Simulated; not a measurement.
**Single-point calculation, with input and output: BF3**

The run: single-point calculation of BF3 (molecule in a box, 4 atoms in the cell). Method and program: DFT PBE, scalar-relativistic, plane waves, PAW, no spin polarisation.

The structure derives from an entry of the Crystallography Open Database. It belongs to a series of runs on one base structure; here: the molecular layer at its places in the relaxed adsorbed structure. Figures and captions count atoms from 1; the log counts them from 0 in places.

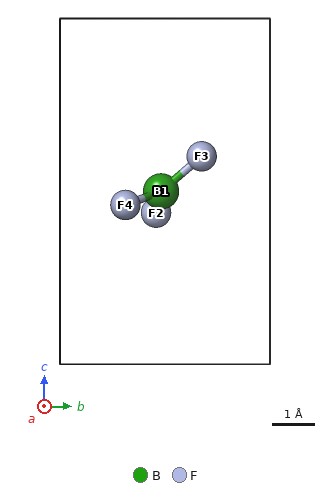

The input geometry (ball-and-stick view of the cell of the calculation, with the vacuum cut short, along the a axis; atoms are numbered from 1 in the order of the input). An atom can appear more than once, as a periodic image. Near neighbours in the periodic cell (some may lie outside the picture): B has 3 F at 1.32 Å; F has 1 B at 1.32 Å.

### Input file
```yaml
crystal:
  lattice:
    - [5.8650143192, 0.0, 0.0]
    - [-2.9325071596, 5.079251394, 0.0]
    - [0.0, 0.0, 24.8273641388]
  atoms:
    - { symbol: B, position: [0.4024708075, 0.4813068399, 0.6871928562] }
    - { symbol: F, position: [0.1835381481, 0.4573626125, 0.6664262019] }
    - { symbol: F, position: [0.5442628099, 0.6746640018, 0.7213315741] }
    - { symbol: F, position: [0.4793494584, 0.3114946897, 0.673922617] }
basis:
  ecutwfc: 420
kpoints:
  mp_grid: { grid: [4, 4, 1] }
hamiltonian:
  xc: pbe
scf:
  occupations: { method: gaussian, width: 0.1 }
output:
  forces: true
  eigenvalues: true
  write_density: true
  volumetric_format: npy
efield:
  axis: 3
  dipole_correction: true
  ramp_width: 0.04
```

Hardware: 4 threads of AMD EPYC (Zen 5), 16 GiB of memory available, shared host.

Run as:
```bash
dft run input.yaml --threads 4 --pin off --max-ram 10240MiB --backend cpu --events-out ev --progress --plain --runs-dir out
```

### Output
```
Engine: dft, x86_64-unknown-linux-gnu
Pseudopotentials: kind: paw
Pseudopotential: B, paw, valence charge 3, recommended cutoff 420 eV (normal), B.paw
Pseudopotential: F, paw, valence charge 7, recommended cutoff 420 eV (normal), F.paw
Functional definition: PBE
  parameter kappa = 0.804
  parameter beta = 0.06672455060314922
  exchange = pbe_x(kappa = kappa, mu = beta*pi^2/3)
  correlation = pbe_c(beta = beta)
Crystal: 4 atoms, lattice volume = 739.604 Å³
Basis set: ecut = 420 eV, 14363 PW (Γ), exchange–correlation on 80×80×360 points (8 copies of the dense FFT grid, shifted against one another)
Bands: 16, of which v1, the nominal top of the filled ones, is band 12 counted from 1 (11 counted from 0)
Symmetry: 1 space group operations
Space group: P1 (ITA 1), of the structure as read, at distance tolerance 9.0e-5 Å
k-points: 10 of 16 (time reversal used)
Non-local potential: B, projectors of the file, l = 0: 2, l = 1: 2, l = 2: 1
Non-local potential: F, projectors of the file, l = 0: 2, l = 1: 2, l = 2: 1
PAW form: soft (Blöchl's): semilocal exchange-correlation on the pseudo side does not see the compensation charge
PAW one-centre angular grid: B, 110 points (default); XC on 64 Gauss nodes
PAW one-centre angular grid: F, 110 points (default); XC on 64 Gauss nodes
Initial density: superposition of atomic densities (neutral atoms: chi_scale 0, normalization atom), corrected by the library's trained network
Initial wavefunctions: pseudopotential atomic-orbital guess
Functional: x = pbe(κ = 0.804, μ = 0.2195149727645171), c = pbe(β = 0.06672455060314922)
SCF iter   1: F=—  HF=-2583.863002 eV  |F-HF|=—  |Δ(HF+E_count)|=         —  Δρ=1.10e-3  dr2=1.00e-2  ethr=1.77e-3  p=-0.002 e·Å  D=-6.03e-4 V/Å  ΔV_dip=0.01 eV  dr2_dipole=5.30e-7  V_vac-E_F(+/−)=5.72/5.70 eV  ⟨swp⟩=5.8  Hψ=937  notcnv=0
efield: sawtooth ramp at fractional position 0.1739 (placed from the atoms, in the widest stretch of the axis that holds none; the zero of the levels goes with the place), width 0.0400; the density the first Hamiltonian is built on has a dipole p = -0.002 e·Å; the dipole correction subtracts the counter field D = -6.03e-4 V/Å, which shifts the + side's vacuum level by +0.01 eV against the − side's; the planar-averaged density in the ramp window peaks in size at 2.6e-7 e/Å³
preconditioner: auto → Resta (q_TF=auto, 1.541 Å⁻¹)  ε∞=1.2  [insulator: Δε(μ)=8.439 eV  Ē_g=12.084 eV  σ=0.100 eV  W_gap=1.00  n_scr=54 (ndim 8)  ℏωp=5.8 eV  f_vac=0.892  D(μ)=0.00/eV (n_scr^D=0)  ε∞_Penn≈1.2  vacuum switching on, ρ_ref=1.1e-2 e/Å³]
SCF iter   2: F=—  HF=-2583.862692 eV  |F-HF|=—  |Δ(HF+E_count)|=   3.10e-4  Δρ=5.72e-4  dr2=1.12e-3  ethr=4.18e-5  p=-0.002 e·Å  D=-3.94e-4 V/Å  ΔV_dip=0.01 eV  dr2_dipole=1.26e-8  V_vac-E_F(+/−)=5.73/5.72 eV  ⟨swp⟩=2.0  Hψ=359  notcnv=0
SCF iter   3: F=—  HF=-2583.863120 eV  |F-HF|=—  |Δ(HF+E_count)|=   4.28e-4  Δρ=2.19e-4  dr2=1.88e-4  ethr=4.65e-6  p=-0.002 e·Å  D=-3.69e-4 V/Å  ΔV_dip=0.01 eV  dr2_dipole=8.84e-9  V_vac-E_F(+/−)=5.75/5.75 eV  ⟨swp⟩=2.0  Hψ=256  notcnv=0
SCF iter   4: F=—  HF=-2583.863383 eV  |F-HF|=—  |Δ(HF+E_count)|=   2.62e-4  Δρ=7.50e-5  dr2=2.62e-5  ethr=7.82e-7  p=-0.001 e·Å  D=-3.45e-4 V/Å  ΔV_dip=0.01 eV  dr2_dipole=3.85e-10  V_vac-E_F(+/−)=5.76/5.75 eV  ⟨swp⟩=2.5  Hψ=285  notcnv=0
SCF iter   5: F=—  HF=-2583.863481 eV  |F-HF|=—  |Δ(HF+E_count)|=   9.82e-5  Δρ=1.32e-5  dr2=8.47e-7  ethr=1.09e-7  p=-0.001 e·Å  D=-3.41e-4 V/Å  ΔV_dip=0.01 eV  dr2_dipole=5.96e-10  V_vac-E_F(+/−)=5.77/5.76 eV  ⟨swp⟩=2.1  Hψ=288  notcnv=0
SCF iter   6: F=—  HF=-2583.863486 eV  |F-HF|=—  |Δ(HF+E_count)|=   5.21e-6  Δρ=5.52e-6  dr2=1.38e-7  ethr=4.17e-10  p=-0.001 e·Å  D=-3.32e-4 V/Å  ΔV_dip=0.01 eV  dr2_dipole=2.05e-10  V_vac-E_F(+/−)=5.77/5.76 eV  ⟨swp⟩=13.8  Hψ=1081  notcnv=0
SCF iter   7: F=-2583.863486 eV  HF=-2583.863486 eV  |F-HF|=1.85e-8  |Δ(HF+E_count)|=  4.62e-10  Δρ=6.29e-7  dr2=9.04e-10  ethr=4.17e-10  p=-0.001 e·Å  D=-3.34e-4 V/Å  ΔV_dip=0.01 eV  dr2_dipole=7.32e-13  V_vac-E_F(+/−)=5.77/5.76 eV  ⟨swp⟩=9.6  Hψ=796  notcnv=0
SCF 1 converged in 7 iterations: F = -2583.863486 eV  dr2 = 9.04e-10
  greatest PAW one-centre occupation: 0.932 electrons in one spin orbital (limit 2), on the F atom at site 3 (counted from 0), in its partial waves of l = 0
SCF converged after 7 iterations
Free energy (F): -2583.863486 eV
Harris-Foulkes:  -2583.863486 eV  (|F-HF|=1.85e-8)
Internal energy: -2583.863486 eV  (E = F + TS)
E sigma→0 (E₀):  -2583.863486 eV
Fermi energy:    -5.264479 eV
Dipole field:    D = -0.000334 V/Å  (p = -0.001364 e·Å, saw-weighted, corrected)
Work function:   Φ+ = 5.7684 eV   Φ− = 5.7601 eV
Levels:          The Fermi level and band energies are counted from a zero that moves with the ramp; work functions are not
--- Per-component energies (eV) ---
  E_band       = -393.159006
  E_kinetic    = 665.997301
  E_local      = -8981.865036  (includes V_loc(G=0)·N_el)
  E_nonlocal   = 231.557777
  E_hartree    = 4116.849623
  E_xc         = -268.491000
  E_vxc        = -340.852286  (∫ρ·V_xc dr)
  E_paw        = -680.816625  (= ΣΔE_a)
  E_vpaw       = -201.701216  (= ΣTr[D̂ρ^β])
  E_aug_tail   = 0.006262  (compensation charges beyond the density's cutoff)
  E_efield     = 0.000000  (sawtooth field / dipole correction)
  E_vefield    = -0.001323  (∫n·V_field dr)
  E_ewald      = 2332.898211
  E_smearing   = -0.000000  (= −TS)
  E_closure    = 0.000000  (closes the sum)
  Σ components = -2583.863486   (vs F -2583.863486, Δ=0.00e0)
--- Forces (eV/Å), atoms counted from 1 ---
  atom   1  B     -0.01456242    -0.01673077    -0.00416638
  atom   2  F      0.03392598     0.00745433     0.01022378
  atom   3  F     -0.00480563    -0.00145976    -0.00421739
  atom   4  F     -0.01455933     0.01073274    -0.00183821
  max |Σ_I F_I| component: 3.47e-6 eV/Å
--- Band table (eV; the first three rows and the last of 10) ---
  k-point 0: bands = ["-31.3280", "-30.3623", "-30.3512", "-14.3051", "-13.3101", "-13.2897", "-12.2935", "-10.5415", "-10.5179", "-10.4030", "-10.3870", "-9.4722", "-1.0664", "-0.0789", "0.5059", "0.5314"]
  k-point 1: bands = ["-31.3273", "-30.3628", "-30.3515", "-14.3012", "-13.3134", "-13.2843", "-12.3028", "-10.5530", "-10.5271", "-10.3924", "-10.3842", "-9.4675", "-0.6678", "0.0118", "0.7905", "0.8967"]
  k-point 2: bands = ["-31.3267", "-30.3634", "-30.3518", "-14.2973", "-13.3165", "-13.2790", "-12.3122", "-10.5648", "-10.5330", "-10.3837", "-10.3821", "-9.4627", "-0.0087", "0.2541", "1.0469", "1.7523"]
  k-point 9: bands = ["-31.3253", "-30.3621", "-30.3548", "-14.2764", "-13.3036", "-13.2921", "-12.3014", "-10.5841", "-10.5471", "-10.4011", "-10.3757", "-9.4707", "0.0121", "0.1104", "0.9398", "1.7741"]
```

### Key numbers

```tsv
quantity	value
outcome	converged
electrons treated	24
free energy	−2583.8635 eV
Fermi energy	−5.264 eV
gap on the k-point mesh	8.40 eV
largest force (length of the vector)	0.036 eV/Å
wall time	1.1 s (CPU time 4.2 s)
peak memory	0.94 GiB
```
